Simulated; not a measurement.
# GaN (P6_3mc): Si_Ga, q = −1

How does the lattice of GaN (P6_3mc) respond to Si_Ga at charge −1, and which states lie at the filling edge? The model is a cell of 72 host atoms with 1 Ga taken out and 1 Si put in.

Program: an electronic-structure code. Level of theory: plane-wave PAW DFT, r2SCAN; relaxation and single points of a defect supercell at fixed charge in a uniform background. Results are calculated unless marked as measured.

## (1) The structure

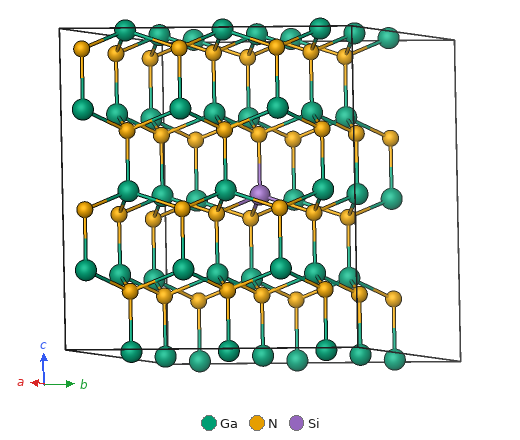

The cell as given, slightly off an axis (gallium teal, nitrogen orange, silicon purple). Some periodic images of atoms are drawn too.

The cell holds 72 atoms: 35 Ga, 36 N and 1 Si. Its edges and angles: a = 9.550 Å, b = 9.550 Å, c = 10.368 Å, α = 90.0°, β = 90.0°, γ = 120.0°. It derives from GaN (space group P6_3mc). Nearest the centre at fractional (0.444, 0.556, 0.500): Si34 at 0.00 Å, N11 at 1.95 Å, N43 at 1.95 Å, N35 at 1.95 Å, N40 at 1.95 Å, Ga9 at 3.18 Å, Ga13 at 3.18 Å, Ga41 at 3.18 Å. The cell carries charge −1.

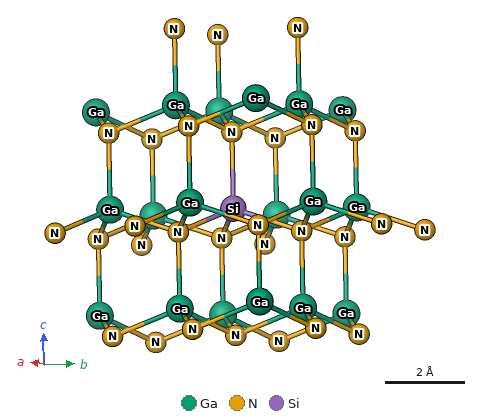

The atoms within 5 Å of the centre.

Coordinates:

```xyz
72
Lattice="9.5498 0.0000 0.0000 -4.7749 8.2704 0.0000 0.0000 0.0000 10.3677" Properties=species:S:1:pos:R:3 pbc="T T T"
Ga    1.5916    0.9189    2.5873
Ga    0.0000    1.8379    5.1792
N     1.5916    0.9189    4.5405
N     0.0000    1.8379    1.9486
Ga    1.5916    0.9189    7.7711
Ga    0.0000    1.8379   10.3630
N     1.5916    0.9189    9.7243
N     0.0000    1.8379    7.1324
Ga    0.0000    3.6757    2.5873
Ga   -1.5916    4.5947    5.1792
N     0.0000    3.6757    4.5405
N    -1.5916    4.5947    1.9486
Ga    0.0000    3.6757    7.7711
Ga   -1.5916    4.5947   10.3630
N     0.0000    3.6757    9.7243
N    -1.5916    4.5947    7.1324
Ga   -1.5916    6.4325    2.5873
Ga   -3.1833    7.3515    5.1792
N    -1.5916    6.4325    4.5405
N    -3.1833    7.3515    1.9486
Ga   -1.5916    6.4325    7.7711
Ga   -3.1833    7.3515   10.3630
N    -1.5916    6.4325    9.7243
N    -3.1833    7.3515    7.1324
Ga    4.7749    0.9189    2.5873
Ga    3.1833    1.8379    5.1792
N     4.7749    0.9189    4.5405
N     3.1833    1.8379    1.9486
Ga    4.7749    0.9189    7.7711
Ga    3.1833    1.8379   10.3630
N     4.7749    0.9189    9.7243
N     3.1833    1.8379    7.1324
Ga    3.1833    3.6757    2.5873
Si    1.5916    4.5947    5.1792
N     3.1833    3.6757    4.5405
N     1.5916    4.5947    1.9486
Ga    3.1833    3.6757    7.7711
Ga    1.5916    4.5947   10.3630
N     3.1833    3.6757    9.7243
N     1.5916    4.5947    7.1324
Ga    1.5916    6.4325    2.5873
Ga    0.0000    7.3515    5.1792
N     1.5916    6.4325    4.5405
N     0.0000    7.3515    1.9486
Ga    1.5916    6.4325    7.7711
Ga    0.0000    7.3515   10.3630
N     1.5916    6.4325    9.7243
N     0.0000    7.3515    7.1324
Ga    7.9582    0.9189    2.5873
Ga    6.3665    1.8379    5.1792
N     7.9582    0.9189    4.5405
N     6.3665    1.8379    1.9486
Ga    7.9582    0.9189    7.7711
Ga    6.3665    1.8379   10.3630
N     7.9582    0.9189    9.7243
N     6.3665    1.8379    7.1324
Ga    6.3665    3.6757    2.5873
Ga    4.7749    4.5947    5.1792
N     6.3665    3.6757    4.5405
N     4.7749    4.5947    1.9486
Ga    6.3665    3.6757    7.7711
Ga    4.7749    4.5947   10.3630
N     6.3665    3.6757    9.7243
N     4.7749    4.5947    7.1324
Ga    4.7749    6.4325    2.5873
Ga    3.1833    7.3515    5.1792
N     4.7749    6.4325    4.5405
N     3.1833    7.3515    1.9486
Ga    4.7749    6.4325    7.7711
Ga    3.1833    7.3515   10.3630
N     4.7749    6.4325    9.7243
N     3.1833    7.3515    7.1324
```

Screening for the image-charge correction: ε∞ = (5.83, 5.83, 6.02), ε0 = (10.10, 10.10, 11.19), computed on the host (DFPT, PBEsol, on the r2SCAN cell), and a cell off the functional's own equilibrium shifts the ionic part.

The cell's shortest repeat is 9.5 Å.

The total moment is held at 2 μB.

## (2) Relaxation, r2SCAN

Each atom starts 0.05 Å or so off its site in a random direction: a symmetric start keeps its symmetry, and would miss off-centre moves and Jahn–Teller distortions. Forces are taken at one point at (¼, ¼, ¼). The cell holds 1 electron more than the neutral one, with a uniform background that keeps it neutral on the whole. The moment is locked at 2 μB to get this spin state; other moments, where tried, are runs of their own.

qm1_M2.relax/input.yaml

```yaml
crystal:
  lattice:
    - [9.54981763, 0.0, 0.0]
    - [-4.77490882, 8.27038467, 0.0]
    - [0.0, 0.0, 10.36766323]
  atoms:
    - { symbol: Ga, position: [0.22222222, 0.11111111, 0.24955312] }
    - { symbol: Ga, position: [0.11111111, 0.22222222, 0.49955312] }
    - { symbol: "N", position: [0.22222222, 0.11111111, 0.43794688] }
    - { symbol: "N", position: [0.11111111, 0.22222222, 0.18794688] }
    - { symbol: Ga, position: [0.22222222, 0.11111111, 0.74955312] }
    - { symbol: Ga, position: [0.11111111, 0.22222222, 0.99955312] }
    - { symbol: "N", position: [0.22222222, 0.11111111, 0.93794688] }
    - { symbol: "N", position: [0.11111111, 0.22222222, 0.68794688] }
    - { symbol: Ga, position: [0.22222222, 0.44444444, 0.24955312] }
    - { symbol: Ga, position: [0.11111111, 0.55555556, 0.49955312] }
    - { symbol: "N", position: [0.22222222, 0.44444444, 0.43794688] }
    - { symbol: "N", position: [0.11111111, 0.55555556, 0.18794688] }
    - { symbol: Ga, position: [0.22222222, 0.44444444, 0.74955312] }
    - { symbol: Ga, position: [0.11111111, 0.55555556, 0.99955312] }
    - { symbol: "N", position: [0.22222222, 0.44444444, 0.93794688] }
    - { symbol: "N", position: [0.11111111, 0.55555556, 0.68794688] }
    - { symbol: Ga, position: [0.22222222, 0.77777778, 0.24955312] }
    - { symbol: Ga, position: [0.11111111, 0.88888889, 0.49955312] }
    - { symbol: "N", position: [0.22222222, 0.77777778, 0.43794688] }
    - { symbol: "N", position: [0.11111111, 0.88888889, 0.18794688] }
    - { symbol: Ga, position: [0.22222222, 0.77777778, 0.74955312] }
    - { symbol: Ga, position: [0.11111111, 0.88888889, 0.99955312] }
    - { symbol: "N", position: [0.22222222, 0.77777778, 0.93794688] }
    - { symbol: "N", position: [0.11111111, 0.88888889, 0.68794688] }
    - { symbol: Ga, position: [0.55555556, 0.11111111, 0.24955312] }
    - { symbol: Ga, position: [0.44444444, 0.22222222, 0.49955312] }
    - { symbol: "N", position: [0.55555556, 0.11111111, 0.43794688] }
    - { symbol: "N", position: [0.44444444, 0.22222222, 0.18794688] }
    - { symbol: Ga, position: [0.55555556, 0.11111111, 0.74955312] }
    - { symbol: Ga, position: [0.44444444, 0.22222222, 0.99955312] }
    - { symbol: "N", position: [0.55555556, 0.11111111, 0.93794688] }
    - { symbol: "N", position: [0.44444444, 0.22222222, 0.68794688] }
    - { symbol: Ga, position: [0.55555556, 0.44444444, 0.24955312] }
    - { symbol: Si, position: [0.44444444, 0.55555556, 0.49955312] }
    - { symbol: "N", position: [0.55555556, 0.44444444, 0.43794688] }
    - { symbol: "N", position: [0.44444444, 0.55555556, 0.18794688] }
    - { symbol: Ga, position: [0.55555556, 0.44444444, 0.74955312] }
    - { symbol: Ga, position: [0.44444444, 0.55555556, 0.99955312] }
    - { symbol: "N", position: [0.55555556, 0.44444444, 0.93794688] }
    - { symbol: "N", position: [0.44444444, 0.55555556, 0.68794688] }
    - { symbol: Ga, position: [0.55555556, 0.77777778, 0.24955312] }
    - { symbol: Ga, position: [0.44444444, 0.88888889, 0.49955312] }
    - { symbol: "N", position: [0.55555556, 0.77777778, 0.43794688] }
    - { symbol: "N", position: [0.44444444, 0.88888889, 0.18794688] }
    - { symbol: Ga, position: [0.55555556, 0.77777778, 0.74955312] }
    - { symbol: Ga, position: [0.44444444, 0.88888889, 0.99955312] }
    - { symbol: "N", position: [0.55555556, 0.77777778, 0.93794688] }
    - { symbol: "N", position: [0.44444444, 0.88888889, 0.68794688] }
    - { symbol: Ga, position: [0.88888889, 0.11111111, 0.24955312] }
    - { symbol: Ga, position: [0.77777778, 0.22222222, 0.49955312] }
    - { symbol: "N", position: [0.88888889, 0.11111111, 0.43794688] }
    - { symbol: "N", position: [0.77777778, 0.22222222, 0.18794688] }
    - { symbol: Ga, position: [0.88888889, 0.11111111, 0.74955312] }
    - { symbol: Ga, position: [0.77777778, 0.22222222, 0.99955312] }
    - { symbol: "N", position: [0.88888889, 0.11111111, 0.93794688] }
    - { symbol: "N", position: [0.77777778, 0.22222222, 0.68794688] }
    - { symbol: Ga, position: [0.88888889, 0.44444444, 0.24955312] }
    - { symbol: Ga, position: [0.77777778, 0.55555556, 0.49955312] }
    - { symbol: "N", position: [0.88888889, 0.44444444, 0.43794688] }
    - { symbol: "N", position: [0.77777778, 0.55555556, 0.18794688] }
    - { symbol: Ga, position: [0.88888889, 0.44444444, 0.74955312] }
    - { symbol: Ga, position: [0.77777778, 0.55555556, 0.99955312] }
    - { symbol: "N", position: [0.88888889, 0.44444444, 0.93794688] }
    - { symbol: "N", position: [0.77777778, 0.55555556, 0.68794688] }
    - { symbol: Ga, position: [0.88888889, 0.77777778, 0.24955312] }
    - { symbol: Ga, position: [0.77777778, 0.88888889, 0.49955312] }
    - { symbol: "N", position: [0.88888889, 0.77777778, 0.43794688] }
    - { symbol: "N", position: [0.77777778, 0.88888889, 0.18794688] }
    - { symbol: Ga, position: [0.88888889, 0.77777778, 0.74955312] }
    - { symbol: Ga, position: [0.77777778, 0.88888889, 0.99955312] }
    - { symbol: "N", position: [0.88888889, 0.77777778, 0.93794688] }
    - { symbol: "N", position: [0.77777778, 0.88888889, 0.68794688] }
  host:
    repeats: [3, 3, 2]
    atoms:
      - { symbol: Ga, position: [0.66666667, 0.33333333, 0.49910624] }
      - { symbol: Ga, position: [0.33333333, 0.66666667, 0.99910624] }
      - { symbol: "N", position: [0.66666667, 0.33333333, 0.87589376] }
      - { symbol: "N", position: [0.33333333, 0.66666667, 0.37589376] }
total_charge: -1
basis:
  ecutwfc: 500
  xc_grid: 2
hamiltonian:
  xc: r2scan
  pseudopotentials: { kind: paw, paw: { folder: soft_1 } }
kpoints:
  mp_grid: { grid: [1, 1, 1], shift: [0.25, 0.25, 0.25] }
magnetization:
  spin_polarized: true
  initial_magnetization: 2
  spin_locking: { lock_magnetization: hard }
scf:
  occupations: { method: fixed }
  max_iter: 80
output:
  forces: true
  charged_corrections:
    epsilon: [5.83, 5.83, 6.02]
    static_epsilon: [10.1, 10.1, 11.19]
    defect_position: [0.444444, 0.555556, 0.499553]
relax:
  f_tol: 0.02
  max_steps: 80
  random_displacement: { amplitude: 0.05, seed: 8879 }
checkpoint:
  write: "../qm1_M2.relax.run"
  compress: false
  write_wavefunctions: true
  write_every: 100000
```

Started as:

```console
dft run input.yaml --threads 4 --pin off --max-ram 15073MiB --backend cpu --events-out ev --progress --plain --runs-dir out
```

Numbers of over 12 decimals in the logs are rounded to 6 here.

Log:

```text
[... repeated set-up lines and file paths are left out, and long positions are rounded to six places ...]
Warning: This run holds its total moment fixed (magnetization.spin_locking.lock_magnetization: hard) and mixes its density by anderson or broyden (scf.mixing.algorithm, typed or taken by auto). [...]
Engine: dft, aarch64-unknown-linux-gnu
Pseudopotentials: kind: paw
Pseudopotential: Ga, paw, valence charge 13, recommended cutoff 500 eV (meta_gga), soft_1/Ga.paw
Pseudopotential: N, paw, valence charge 5, recommended cutoff 500 eV (meta_gga), soft_1/N.paw
Pseudopotential: Si, paw, valence charge 4, recommended cutoff 500 eV (meta_gga), soft_1/Si.paw
Functional definition: r2SCAN
  parameter k0 = 0.174
  parameter k1 = 0.065
  parameter a1 = 4.9479
  exchange = r2scan_x(k0 = k0, k1 = k1, a1 = a1)
  correlation = r2scan_c
Crystal: 72 atoms, lattice volume = 818.845 Å³
Basis set: ecut = 500 eV, 20899 PW (Γ), exchange–correlation on 144×144×160 points (8 copies of the dense FFT grid, shifted against one another)
Bands: 393, of which v1, the nominal top of the filled ones, is band 320 counted from 1 (319 counted from 0)
Symmetry: 1 space group operations
k-points: 1
Non-local potential: Ga, projectors of the file, l = 0: 2, l = 1: 2, l = 2: 3, l = 3: 1
Non-local potential: N, projectors of the file, l = 0: 2, l = 1: 2, l = 2: 1
Non-local potential: Si, projectors of the file, l = 0: 2, l = 1: 2, l = 2: 1
PAW form: soft (Blöchl's): semilocal exchange-correlation on the pseudo side does not see the compensation charge
PAW frozen core: Ga, regenerated for the run's functional (the file was generated under x = pbe(κ = 0.804, μ = 0.219515), c = pbe(β = 0.066725))
PAW frozen core: N, regenerated for the run's functional (the file was generated under x = pbe(κ = 0.804, μ = 0.219515), c = pbe(β = 0.066725))
PAW frozen core: Si, regenerated for the run's functional (the file was generated under x = pbe(κ = 0.804, μ = 0.219515), c = pbe(β = 0.066725))
PAW one-centre angular grid: Ga, 590 points (default); XC on 160 Gauss nodes
PAW one-centre angular grid: N, 302 points (default); XC on 160 Gauss nodes
PAW one-centre angular grid: Si, 302 points (default); XC on 160 Gauss nodes
Initial density: superposition of atomic densities (chi_scale 0.1, normalization cell, long waves kept (reshape's long-wave potential 0.12 eV rms))
Starting moments: Σ|m| = 2 μB on 72 of 72 sites
Initial wavefunctions: pseudopotential atomic-orbital guess
Functional: x = r2scan, c = r2scan; τ floored in thin density (d = 2e-4 eV/Å³)
SCF iter   1: F=—  HF=-147199.339835 eV  |F-HF|=—  |Δ(HF+E_count)|=         —  Δρ=5.71e-2 (↑5.41e-2 ↓5.71e-2)  dr2=8.91e1  dr2_τ=2.61e0  dr2_m=8.01e-2  M=2.000 μB ∫|m|=2.065 μB  β_m=1.20  ethr=3.10e-3  ⟨swp⟩=4.0  Hψ=2087  notcnv=0  defer=138
preconditioner: auto → Resta (q_TF=auto, 2.619 Å⁻¹)  ε∞=4.4  [insulator: Δε(μ)=0.087 eV  Ē_g=17.756 eV  n_scr=236 (ndim 8)  ℏωp=32.8 eV  f_vac=0.000  ε∞_Penn≈4.4]
spin=Collinear: Resta preconditioning applied to the charge; magnetization (m = ρ↑ − ρ↓) channel mixes plain (no charge-response kernel on spin).
SCF iter   2: F=—  HF=-147185.232389 eV  |F-HF|=—  |Δ(HF+E_count)|=    1.41e1  Δρ=3.55e-2 (↑3.55e-2 ↓3.47e-2)  dr2=3.11e1  dr2_τ=1.32e-1  dr2_m=4.69e-3  M=2.000 μB ∫|m|=2.163 μB  β_m=1.20  ethr=3.10e-3  ⟨swp⟩=2.0  Hψ=1280  notcnv=0  defer=134  κ⁻¹=1.0e0(r=1)
SCF iter   3: F=—  HF=-147182.963332 eV  |F-HF|=—  |Δ(HF+E_count)|=    2.27e0  Δρ=1.69e-2 (↑1.63e-2 ↓1.69e-2)  dr2=4.86e0  dr2_τ=2.93e-2  dr2_m=6.16e-3  M=2.000 μB ∫|m|=2.204 μB  β_m=1.20  ethr=3.10e-3  ⟨swp⟩=3.0  Hψ=1298  notcnv=0  defer=139  κ⁻¹=7.7e-2(r=2)
[...]
Magnetization: 2.0000 μB (321.0000 up, 319.0000 down)
Absolute magnetization: 2.1227 μB (∫|ρ↑−ρ↓|, with the PAW one-centre terms)
Spin contamination: 0.0013 ħ² per cell (⟨S²⟩ above its minimum at these occupations)
Per-site moments (μB) at R_I (Å): [(0.00174666, 0.801128), (0.003975, 0.800261), (0.022815, 0.800261), [... 69 left out ...]
Free energy (F): -147185.737037 eV
Harris-Foulkes:  -147185.737037 eV  (|F-HF|=2.92e-8)
Internal energy: -147185.737037 eV  (E = F + TS)
E sigma→0 (E₀):  -147185.737037 eV
Fermi energy:    13.524749 (↑ 13.806448, ↓ 9.111068) eV
--- Per-component energies (eV) ---
  E_band       = -527.542965
  E_kinetic    = 8610.093647
  E_local      = -50346.554991  (includes V_loc(G=0)·N_el)
  E_nonlocal   = -1802.791922
  E_hartree    = 31811.937949
  E_xc         = -4181.707931
  E_vxc        = -5057.582711  (∫ρ·V_xc dr)
  E_paw        = -75588.975104  (= ΣΔE_a)
  E_vpaw       = -15830.440084  (= ΣTr[D̂ρ^β])
  E_aug_tail   = 0.000819  (compensation charges beyond the density's cutoff)
  E_vtau       = 275.857026  (kinetic-family band-sum trace: ∫τ·v_τ [+ j·A + Jᵃ·Aᵃ] dr)
  E_ewald      = -55663.741451
  E_core_change = -23.998053  (= ΣΔE_core)
  E_smearing   = -0.000000  (= −TS)
  E_closure    = 0.000000  (closes the sum)
  E_deformation_potential = -18.031614  (in the stress; not in F)
  Σ components = -147185.737037   (vs F -147185.737037, Δ=0.00e0)
--- Forces (eV/Å), atoms counted from 1 ---
  atom   1  Ga    -0.00007574    -0.00052646     0.00049248
  atom   2  Ga    -0.00451892    -0.00046698     0.00097775
  [... 6 atoms left out ...]
  atom   9  Ga     0.00450482     0.00044695     0.00246358
  [... 1 atom left out ...]
  atom  11  N     -0.00372387     0.00228095    -0.00984602
  [... 1 atom left out ...]
  atom  13  Ga    -0.00269383     0.00050618     0.00119414
  [... 19 atoms left out ...]
  atom  33  Ga    -0.00041869    -0.00243905    -0.00243978
  atom  34  Si     0.00311908    -0.00587884     0.00405822
  atom  35  N      0.00421318     0.00151135    -0.00799981
  [... 4 atoms left out ...]
  atom  40  N     -0.00577300     0.00496852     0.00737645
  atom  41  Ga    -0.00045271     0.00248928     0.00613620
  [... 1 atom left out ...]
  atom  43  N     -0.00322786     0.00919559    -0.00190898
  [... 1 atom left out ...]
  atom  45  Ga     0.00006472     0.00524744     0.00403963
  [... 27 atoms left out ...]
  max |Σ_I F_I| component: 3.42e-3 eV/Å
--- Charged-cell corrections in eV (Makov–Payne, q = -1.000 e, ε = [10.100, 10.100, 11.190]) ---
  F (periodic)     = -147185.737037  (uncorrected; the corrections below are reported, never added to it)
  E_corr1          = +0.209877  (monopole, q²α_M/2ε̄L, of the cell on which ε is isotropic)
  F Makov-Payne    = -147185.527160  (F + E_corr1; no measured alignment; for a localised charge, not one spread in a band: unchecked)
  no potential alignment in this run, which stands beside a crystal: run the host's input off dft write-host-input, and read the two finished runs by dft place-levels (neither reads a slab, a wire or a sheet, whose cell leaves a vacuum)
--- Band table (eV) ---
  k-point 0 ↑: bands = ["-7.6179", "-7.0898", "-6.9419", "-6.9086", [... 385 left out ...] "18.6550", "18.7068", "18.8049", "18.9414"]
  k-point 0 ↓: bands = ["-7.5605", "-7.0474", "-6.9009", "-6.8635", [... 385 left out ...] "18.7244", "18.7690", "18.8809", "19.0073"]
--- Relaxed structure (8 steps of the walk, 8 accepted, 0 SCFs on fresh bases) ---
  F+E_penalty+E_count = -147185.73703674 eV   max|allowed force component| = 1.105e-2 eV/Å
  atoms:
    - { symbol: Ga, position: [0.222468, 0.110974, 0.250106] }
    - { symbol: Ga, position: [0.111993, 0.222714, 0.500765] }
    [... 6 atoms left out ...]
    - { symbol: Ga, position: [0.223610, 0.445270, 0.249654] }
    [... 1 atom left out ...]
    - { symbol: N, position: [0.242911, 0.452908, 0.443140] }
    [... 1 atom left out ...]
    - { symbol: Ga, position: [0.221346, 0.443992, 0.747398] }
    [... 19 atoms left out ...]
    - { symbol: Ga, position: [0.554754, 0.445537, 0.249554] }
    - { symbol: Si, position: [0.444765, 0.554317, 0.500307] }
    - { symbol: N, position: [0.546287, 0.454085, 0.442747] }
    [... 4 atoms left out ...]
    - { symbol: N, position: [0.444478, 0.553647, 0.672530] }
    - { symbol: Ga, position: [0.554385, 0.776134, 0.250071] }
    [... 1 atom left out ...]
    - { symbol: N, position: [0.545947, 0.757042, 0.444275] }
    [... 1 atom left out ...]
    - { symbol: Ga, position: [0.555207, 0.777629, 0.747141] }
    [... 27 atoms left out ...]
[key lines of the parts left out:]
SCF converged after 2 iterations
```

Run time: 8 min. Hardware: 4 threads of Arm Neoverse V2, shared host; peak memory 4.9 GiB; 32 min of CPU time.

Step by step:

```csv
step,energy less that of the first step (eV),largest force component (eV/Å)
1,0.0000,2.2749
2,-1.6365,1.8784
3,-2.2525,2.8505
4,-2.6102,0.5722
5,-2.6722,0.1663
6,-2.6728,0.1004
7,-2.6768,0.0111
8,-2.6768,0.0111
```

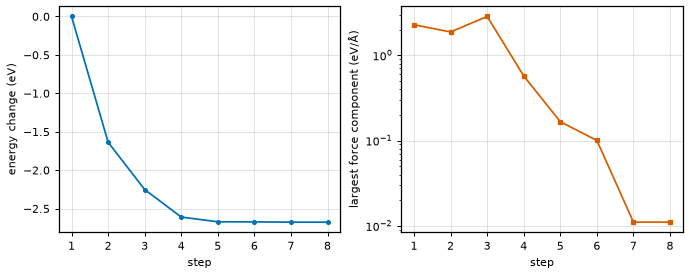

Energy and largest force along the relaxation.

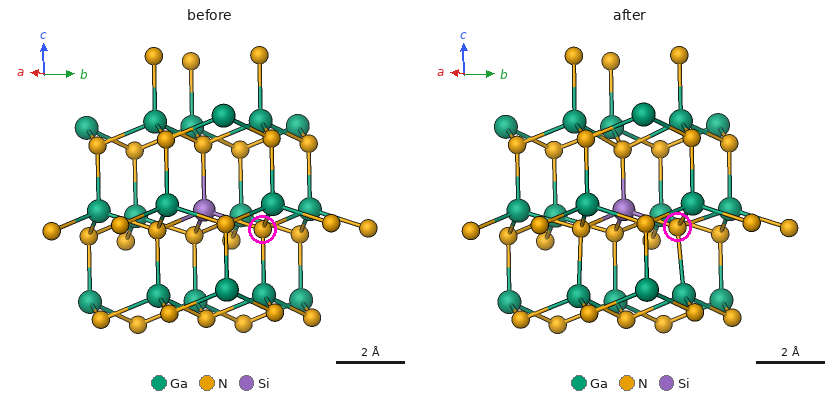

Before and after: the atoms that start within 5 Å of the centre. N43, which moves most, is ringed if it is among them.

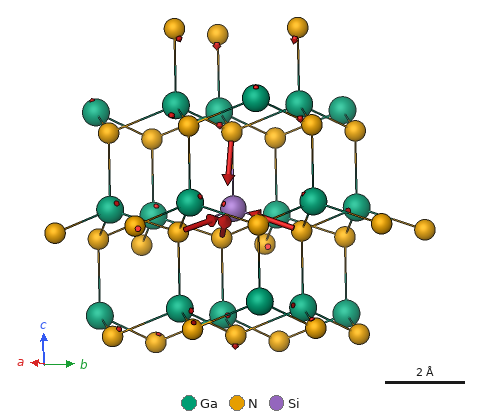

Displacements in the relaxation from the typed sites near the centre, exaggerated, the mean shift taken out; the longest in the cell stands for 0.18 Å.

The atoms that moved most (Å, from the sites as typed, ahead of the random displacement, the mean shift of all atoms taken out):

```csv
atom,dx,dy,dz,length
N43,0.008,-0.169,0.063,0.181
N11,0.158,0.072,0.051,0.181
N35,-0.134,0.082,0.047,0.164
N40,0.010,-0.014,-0.162,0.163
N47,0.003,-0.008,-0.030,0.031
N15,0.009,0.000,-0.028,0.029
Ga45,-0.002,0.001,-0.028,0.028
Ga13,-0.006,-0.002,-0.025,0.026
```

The largest force component ends at 0.0111 eV/Å, within the tolerance of 0.02 eV/Å. The energy fell by 2.68 eV, counted from the randomly displaced start.

Neighbours of Si34 at the end:

```csv
atom,distance (Å)
N11,1.772
N35,1.772
N43,1.774
N40,1.786
Ga45,3.156
Ga13,3.159
Ga37,3.160
Ga26,3.162
Ga58,3.165
Ga33,3.167
Ga2,3.172
Ga41,3.177
Ga9,3.178
Ga66,3.180
Ga10,3.187
Ga42,3.187
```

(Continued in part 2 of 2.)

[Logs are printed without paths, hosts, clocks, repeated set-up lines and the standing remarks that a program may print on its own settings, such as how far it seeks lower states.]

[Hosts, paths, dates, database ids (printed as entryN), source tags and the programs' standing remarks are cut or masked in the printed files.]

[A defect's name tells the site on which it was built; relaxed atoms can leave that site.]

[For some hosts the program warned that the k-mesh of the response run may be too coarse for force constants and the static dielectric constant; such warnings are not shown here.]
